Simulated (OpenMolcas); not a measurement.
# CH5BClN (SMILES CNBCl), step by step, part 3 of 3

OpenMolcas 26.06.

## (6) The energy along one coordinate at MC-PDFT[tPBE](2,2)/ANO-R1 (sfX2C, RICD fitting) (run 5)

File step5.inp:

```
* CH5BClN MC-PDFT
>>> COPY $CurrDir/step2.RasOrb $Project.RasOrb
>>> ForEach K in (1, 2, 3, 4, 5, 6, 7, 8, 9)

&GATEWAY
  Coord
  $CurrDir/point$K.xyz
  Basis
  ANO-R1
  Group
  NoSym
  RICD

&SEWARD

&RASSCF
  FileOrb
  $Project.RasOrb
  Spin
  1
  Nactel
  2 0 0
  Inactive
  19
  Ras2
  2
  OrbListing
  Nothing

&MCPDFT
  KSDFT
  T:PBE
>>> EndDo
```

Started as:

```console
$ export MOLCAS_MEM=1860
$ pymolcas step5.inp > step5.log
```

The log of the run:

```text
--- Start Module: gateway ---

                                              &GATEWAY

                       available to each process: 1.9 GB of memory, 1 thread

++    Symmetry information:
      ---------------------

                    Character Table for C1

                             E
                    a        1  x, y, xy, Rz, z, xz, Ry, yz, Rx, I
--

++    Basis set information:
      ----------------------

      Basis set label: C.ANO-R...3S2P1D.

      Electronic valence basis set:
      ------------------
      Associated Effective Charge   6.000000 au
      Associated Actual Charge      6.000000 au
      Nuclear Model: Finite nucleus - Gaussian distribution
        Gaussian exponent, Xi/bohr**(-2):  6.80775E+08

      Shell  nPrim  nBasis  Cartesian Spherical Contaminant
         s      12       3        X
         p       7       2        X
         d       3       1                 X

      Basis set label: N.ANO-R...3S2P1D.

      Electronic valence basis set:
      ------------------
      Associated Effective Charge   7.000000 au
      Associated Actual Charge      7.000000 au
      Nuclear Model: Finite nucleus - Gaussian distribution
        Gaussian exponent, Xi/bohr**(-2):  6.28656E+08

      Shell  nPrim  nBasis  Cartesian Spherical Contaminant
         s      13       3        X
         p       8       2        X
         d       4       1                 X

      Basis set label: B.ANO-R...3S2P1D.

      Electronic valence basis set:
      ------------------
      Associated Effective Charge   5.000000 au
      Associated Actual Charge      5.000000 au
      Nuclear Model: Finite nucleus - Gaussian distribution
        Gaussian exponent, Xi/bohr**(-2):  7.11787E+08

      Shell  nPrim  nBasis  Cartesian Spherical Contaminant
         s      12       3        X
         p       7       2        X
         d       3       1                 X

      Basis set label: CL.ANO-R...4S3P1D.

      Electronic valence basis set:
      ------------------
      Associated Effective Charge  17.000000 au
      Associated Actual Charge     17.000000 au
      Nuclear Model: Finite nucleus - Gaussian distribution
        Gaussian exponent, Xi/bohr**(-2):  3.84638E+08

      Shell  nPrim  nBasis  Cartesian Spherical Contaminant
         s      17       4        X
         p      11       3        X
         d       7       1                 X

      Basis set label: H.ANO-R...2S1P.

      Electronic valence basis set:
      ------------------
      Associated Effective Charge   1.000000 au
      Associated Actual Charge      1.000000 au
      Nuclear Model: Finite nucleus - Gaussian distribution
        Gaussian exponent, Xi/bohr**(-2):  2.12482E+09

      Shell  nPrim  nBasis  Cartesian Spherical Contaminant
         s       7       2        X
         p       4       1        X
--

++    Molecular structure info:
      -------------------------

                    ************************************************
                    **** Cartesian Coordinates / bohr, angstrom ****
                    ************************************************

     Center  Label                x              y              z                     x              y              z
        1      C1               0.790384       0.777157      -1.676539              0.418253       0.411254      -0.887186
        2      N2              -0.770819      -0.427078      -0.211082             -0.407900      -0.226000      -0.111700
        3      B3              -0.493407      -0.784614       2.358756             -0.261100      -0.415200       1.248200
[... 5 lines of this table left out ...]
        9      H9               1.288037       0.026834       3.473695              0.681600       0.014200       1.838200

                    ***************************************
                    *    InterNuclear Distances / bohr    *
                    ***************************************

               1 C1            2 N2            3 B3            4 CL4           5 H5            6 H6
    1 C1       0.000000
    2 N2       2.456644        0.000000
    3 B3       4.513408        2.609379        0.000000
    4 CL4      7.519318        5.161085        3.346407        0.000000
[... 4 lines of this table left out ...]
    9 H9       5.228341        4.245292        2.252794        4.854184        6.652417        6.654048

               7 H7            8 H8            9 H9
    7 H7       0.000000
    8 H8       5.385828        0.000000
    9 H9       4.415245        5.921884        0.000000

                    *******************************************
                    *    InterNuclear Distances / angstrom    *
                    *******************************************

               1 C1            2 N2            3 B3            4 CL4           5 H5            6 H6
    1 C1       0.000000
    2 N2       1.300000        0.000000
    3 B3       2.388393        1.380824        0.000000
    4 CL4      3.979052        2.731129        1.770842        0.000000
[... 4 lines of this table left out ...]
    9 H9       2.766719        2.246512        1.192127        2.568724        3.520307        3.521171

               7 H7            8 H8            9 H9
    7 H7       0.000000
    8 H8       2.850057        0.000000
    9 H9       2.336447        3.133726        0.000000

[... 163 lines left out ...]
      Convergence after 10 iterations
[... 12 lines left out ...]
      conf/sym  11     Coeff  Weight
[... 14 lines left out ...]
      RASSCF energy for state  1                   -581.00585818
[... 42 lines left out ...]
      Dipole Moment (debye):
[... 111 lines left out ...]
      Wave function energy weight                0.00
[... 293 lines left out ...]
      Nuclear repulsion energy =  139.51656363
[... 89 lines left out ...]
      printout of CI-coefficients larger than  0.05 for root  1
[... 9 lines left out ...]
      *                                                    Final results                                                     *
[... 19 lines left out ...]
::    RASSCF root number  1 Total energy:   -581.02923903
[... 85 lines left out ...]
      Spin density orbitals for root   1 are written to the SPDORB.1 file
[... 117 lines left out ...]
      Total MCPDFT energy for state   1                                  -582.13224071
[... 301 lines left out ...]
      Convergence after 10 iterations
[... 12 lines left out ...]
      conf/sym  11     Coeff  Weight
[... 14 lines left out ...]
      RASSCF energy for state  1                   -581.02232555
[... 42 lines left out ...]
      Dipole Moment (debye):
[... 111 lines left out ...]
      Wave function energy weight                0.00
[... 284 lines left out ...]
      Nuclear repulsion energy =  132.89960716
[... 89 lines left out ...]
      printout of CI-coefficients larger than  0.05 for root  1
[... 9 lines left out ...]
      *                                                    Final results                                                     *
[... 19 lines left out ...]
::    RASSCF root number  1 Total energy:   -580.99033032
[... 85 lines left out ...]
      Spin density orbitals for root   1 are written to the SPDORB.1 file
[... 117 lines left out ...]
      Total MCPDFT energy for state   1                                  -582.08733834
[... 301 lines left out ...]
      Convergence after 10 iterations
[... 12 lines left out ...]
      conf/sym  11     Coeff  Weight
[... 14 lines left out ...]
      RASSCF energy for state  1                   -580.94201219
[... 42 lines left out ...]
      Dipole Moment (debye):
[... 111 lines left out ...]
      Wave function energy weight                0.00
[... 284 lines left out ...]
      Nuclear repulsion energy =  124.69847107
[... 89 lines left out ...]
      printout of CI-coefficients larger than  0.05 for root  1
[... 9 lines left out ...]
      *                                                    Final results                                                     *
[... 19 lines left out ...]
::    RASSCF root number  1 Total energy:   -580.89662891
[... 85 lines left out ...]
      Spin density orbitals for root   1 are written to the SPDORB.1 file
[... 117 lines left out ...]
      Total MCPDFT energy for state   1                                  -581.98109339
[... 301 lines left out ...]
      Convergence after 11 iterations
[... 12 lines left out ...]
      conf/sym  11     Coeff  Weight
[... 14 lines left out ...]
      RASSCF energy for state  1                   -580.86963558
[... 42 lines left out ...]
      Dipole Moment (debye):
[... 110 lines left out ...]
      Wave function energy weight                0.00
[... 284 lines left out ...]
      Nuclear repulsion energy =  116.71991297
[... 89 lines left out ...]
      printout of CI-coefficients larger than  0.05 for root  1
[... 9 lines left out ...]
      *                                                    Final results                                                     *
[... 19 lines left out ...]
::    RASSCF root number  1 Total energy:   -580.85945727
[... 84 lines left out ...]
      Spin density orbitals for root   1 are written to the SPDORB.1 file
[... 117 lines left out ...]
      Total MCPDFT energy for state   1                                  -581.92527823
[... 301 lines left out ...]
      Convergence after  8 iterations
[... 12 lines left out ...]
      conf/sym  11     Coeff  Weight
[... 14 lines left out ...]
      RASSCF energy for state  1                   -580.85731728
[... 42 lines left out ...]
      Dipole Moment (debye):
[... 22 lines left out ...]
                   C1       N2       B3       CL4      H5       H6       H7       H8       H9
      Nuclear      6.0000   7.0000   5.0000  17.0000   1.0000   1.0000   1.0000   1.0000   1.0000
      Electronic  -6.7321  -7.3328  -5.0725 -17.0942  -0.7569  -0.7568  -0.7534  -0.6308  -0.8704

      Total       -0.7321  -0.3328  -0.0725  -0.0942   0.2431   0.2432   0.2466   0.3692   0.1296
--

      Natural Bond Order analysis for root number:  1

++    Natural Bond Order analysis
      ---------------------------
      Based on LoProp computed density
      -------------------------------------------------------------------------------------
      Atom A       Atom B       Bond Order
        B3           H9             0.836
      -------------------------------------------------------------------------------------
      NBO located      1.672 electrons involved in    1 bonds.
      NBO located      0.997 non-bonded electrons on atom C1
      NBO located      0.997 non-bonded electrons on atom N2
      NBO located      0.987 non-bonded electrons on atom B3
      NBO located      0.999 non-bonded electrons on atom CL4
      NBO located      1.000 non-bonded electrons on atom CL4
      NBO located      1.000 non-bonded electrons on atom CL4
      NBO located      1.000 non-bonded electrons on atom CL4
      NBO located      1.000 non-bonded electrons on atom CL4
      The remaining   13.164 electrons are to be considered as diffuse
--

--

      Average orbitals are written to the RASORB file
      Natural orbitals for root   1 are written to the RASORB.1 file
      Spin density orbitals for root   1 are written to the SPDORB.1 file

--- Stop Module: rasscf /rc=_RC_ALL_IS_WELL_ ---
--- Module rasscf spent 3 seconds ---

--- Start Module: mcpdft ---

                                              &MCPDFT

                       available to each process: 1.9 GB of memory, 1 thread

 ###############################################################################
 ###    WARNING: Deprecation warning: KSDF should be replaced                ###
 ###    with FUNC keyword                                                    ###
 ###############################################################################

++    Wave function specifications:
      -----------------------------

      Number of closed shell electrons          38
      Number of electrons in active shells       2
      Max number of holes in RAS1 space          0
      Max nr of electrons in RAS3 space          0
      Number of inactive orbitals               19
      Number of active orbitals                  2
      Number of secondary orbitals              64
      Spin quantum number                      0.0
      State symmetry                             1
      Number of CSFs                             3
      Number of RASSCF root(s) available         1
--

++    Orbital specifications:
      -----------------------

      Symmetry species                           1
                                                 a
      Frozen orbitals                            0
      Inactive orbitals                         19
      Active orbitals                            2
      RAS1 orbitals                              0
      RAS2 orbitals                              2
      RAS3 orbitals                              0
      Secondary orbitals                        64
      Deleted orbitals                           0
      Number of basis functions                 85
--

++    MCPDFT specifications:
      ----------------------

      Cholesky decomposition                     On
      Type of calculation                        MC-PDFT
      On-Top Functional                          T:PBE
      Exchange scaling factor                    1.00
      Correlation scaling factor                 1.00
      Wave function energy weight                0.00
--

      Numerical integration parameters
      --------------------------------
      Radial quadrature type:                         MHL
      Size of radial grid:                            75
      Lebedev angular grid:                           29
      Angular grid pruned with the crowding factor:  3.00E+00
                                 and fading factor:  6.00E+00
      Screening threshold for integral computation:   1.00E-11
      Radial quadrature accuracy:                     1.00E-25
      Maximum batch size:                             128
      AO values are stored on disk

++    DFT functional specifications:
      ------------------------------
      Using Libxc version: 6.2.2
      Please cite the following reference:
      S. Lehtola, C. Steigemann, M. J.T. Oliveira, and M. A.L. Marques.,  SoftwareX 7, 1–5 (2018) doi:10.1016/j.softx.2017.11.002

      * Perdew, Burke & Ernzerhof
        - J. P. Perdew, K. Burke, and M. Ernzerhof.,  Phys. Rev. Lett. 77, 3865 (1996) doi:10.1103/PhysRevLett.77.3865
        - J. P. Perdew, K. Burke, and M. Ernzerhof.,  Phys. Rev. Lett. 78, 1396 (1997) doi:10.1103/PhysRevLett.78.1396
      * Perdew, Burke & Ernzerhof
        - J. P. Perdew, K. Burke, and M. Ernzerhof.,  Phys. Rev. Lett. 77, 3865 (1996) doi:10.1103/PhysRevLett.77.3865
        - J. P. Perdew, K. Burke, and M. Ernzerhof.,  Phys. Rev. Lett. 78, 1396 (1997) doi:10.1103/PhysRevLett.78.1396
--
   File JOBOLD not found -- use JOBIPH.
      The MO-coefficients are taken from the file:
      JOBIPH
 Reference MC-SCF energies taken from JOBIPH

++    MC-PDFT RESULTS, STATE 0001
      ---------------------------

      MCSCF reference energy                                             -580.85731728

      Integrated total density:                                                 40.000
      Integrated alpha density before functional transformation:                20.000
      Integrated  beta density before functional transformation:                20.000
      Integrated alpha density  after functional transformation:                20.993
      Integrated  beta density  after functional transformation:                19.007
      Integrated alpha tau     before functional transformation:                 0.000
      Integrated  beta tau     before functional transformation:                 0.000
      Integrated alpha tau      after functional transformation:                 0.000
      Integrated  beta tau      after functional transformation:                 0.000
      NOTE:
      Densities after transformation are intermediate quantities
      and should not be interpreted as real spin densities

      Exchange energy scaling factor                                          1.000000
      Correlation energy scaling factor                                       1.000000

      Integrated alpha exchange energy                                      -22.964964
      Integrated beta  exchange energy                                      -21.934031
      Integrated  correlation   energy                                       -1.358183

      Nuclear Repulsion energy                                            112.23142135
      CASSCF contribution energy                                         -535.66435140
      On-top energy                                                       -46.25717782

      Total MCPDFT energy for state   1                                  -581.92152922
--

::    MCPDFT root number  1 Total energy:   -581.92152922

--- Stop Module: mcpdft /rc=_RC_ALL_IS_WELL_ ---
--- Module mcpdft spent 1 second ---

>>> END FOREACH

.##################.
.# Happy landing! #.
.##################.

    Timing: Wall=101.93 User=88.03 System=8.78
```

Wall time 1.7 min (1 thread of AMD EPYC 7R43 (Zen 3), shared host); peak memory 0.087 GiB.

The scan, from its lowest point:

```tsv
N2–C1 (Å)	energy (kJ/mol)
1.300	50.1
1.445	0.0
1.589	25.5
1.806	117.9
2.095	256.1
2.456	396.8
2.889	498.3
3.467	543.4
4.334	553.2
```

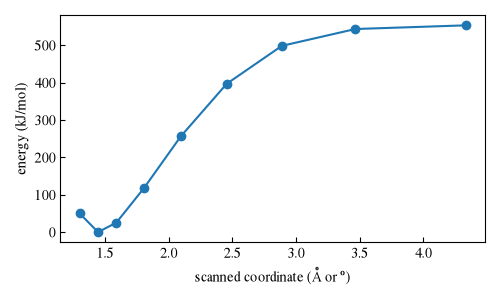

Energy along the scan.

## (7) What came out

This closing draws on all 3 parts.

| quantity | value |
| --- | --- |
| run 1, HF/ANO-R0: total energy | -580.39405 Eh |
| run 1, HF/ANO-R0: dipole moment | 2.87 D |
| run 1, HF/ANO-R0: HOMO energy | -11.18 eV |
| run 1, HF/ANO-R0: LUMO energy | 4.03 eV |
| run 1, HF/ANO-R0: HOMO–LUMO gap | 15.21 eV |
| run 2, CASSCF(2,2)/ANO-R1: total energy | -581.02922 Eh |
| run 2, CASSCF(2,2)/ANO-R1: dipole moment (CASSCF density) | 2.71 D |
| run 3, CASPT2(2,2)/ANO-R1: lowest energy of the scan | -581.55922 Eh |
| run 4, SC-NEVPT2(2,2)/ANO-R1: lowest energy of the scan | -581.55589 Eh |
| run 5, MC-PDFT[tPBE](2,2)/ANO-R1: lowest energy of the scan | -582.13224 Eh |
